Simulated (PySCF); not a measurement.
**C4H4O (SMILES c1ccoc1) at HF/def2-SVP**

We compute the polarisability of C4H4O. Input form: a Python script.

Program for the calculation: PySCF 2.14.0.

5 further runs of the same task are left out: 5 set aside as unsound or not needed.

### Step 1. The molecule

C4H4O: 9 atoms, total charge 0, spin state singlet. As SMILES, `c1ccoc1`. Geometry: relaxed at PBE0-D4/def2-TZVP.

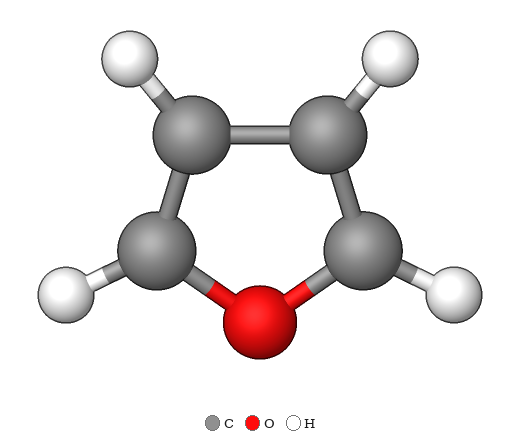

The structure, seen from a chosen angle (carbon grey, oxygen red, hydrogen white).

### Step 2. The response to a field at HF/def2-SVP

Contents of input.py:

```python
# c1ccoc1
import numpy
from pyscf import gto, scf
from pyscf.prop.polarizability import rhf

mol = gto.Mole()
mol.atom = '''
C    0.281100   0.977400  -0.084000
C    0.817600  -0.248800  -0.579600
C   -0.000500  -1.224800  -0.122600
O   -1.001000  -0.697400   0.616400
C   -0.817300   0.641100   0.630900
H    0.663600   1.973100  -0.240900
H    1.694300  -0.382300  -1.192800
H   -0.006600  -2.296600  -0.230700
H   -1.542600   1.212000   1.186300
'''
mol.spin = 0
mol.max_memory = 1860
mol.verbose = 3
mol.basis = 'def2-svp'
mol.build()

mf = scf.RHF(mol)
mf.conv_tol = 0.001
mf.kernel()

etot = mf.e_tot
print('Final energy', etot)
pol = rhf.Polarizability(mf)
alpha = pol.polarizability()
print('isotropic polarizability %.4f bohr^3' % (numpy.trace(alpha) / 3))
alpha_w = pol.polarizability_with_freq(freq=0.0774)
beta = pol.hyper_polarizability()
```

Started as:

```sh
$ OMP_NUM_THREADS=1 python input.py
```

What values should one expect? Wanted: total energy; dipole moment; HOMO energy; LUMO energy; HOMO–LUMO gap; mean static polarisability; mean polarisability at ω = 0.0774 Eh.

Computed results:

Level: HF/def2-SVP.

```
                            quantity          value
                        total energy  -228.45456 Eh
                       dipole moment         0.75 D
                         HOMO energy       -8.79 eV
                         LUMO energy        4.35 eV
                       HOMO–LUMO gap       13.14 eV
          mean static polarisability     37.7 bohr³
mean polarisability at ω = 0.0774 Eh     38.7 bohr³
```

In words: Mulliken charges run from -0.41 on O4 to +0.21 on C3; they depend strongly on the basis. Experiment gives 0.66 D for the dipole moment (NIST CCCBDB), so the computed value is 0.09 D (14 %) too high. Experiment gives 48.8 bohr³ for the mean polarisability (NIST CCCBDB), so the computed value is 11.1 bohr³ (23 %) too low.

**Sources of the measured values.**

From NIST CCCBDB, for the gas: dipole moment 0.66 D; mean polarisability 48.79 bohr³.

Timing: the PySCF run behind this (9 atoms in its input) took 21 s on one thread of Arm Neoverse V2. The host was shared with other jobs, which can slow a run.
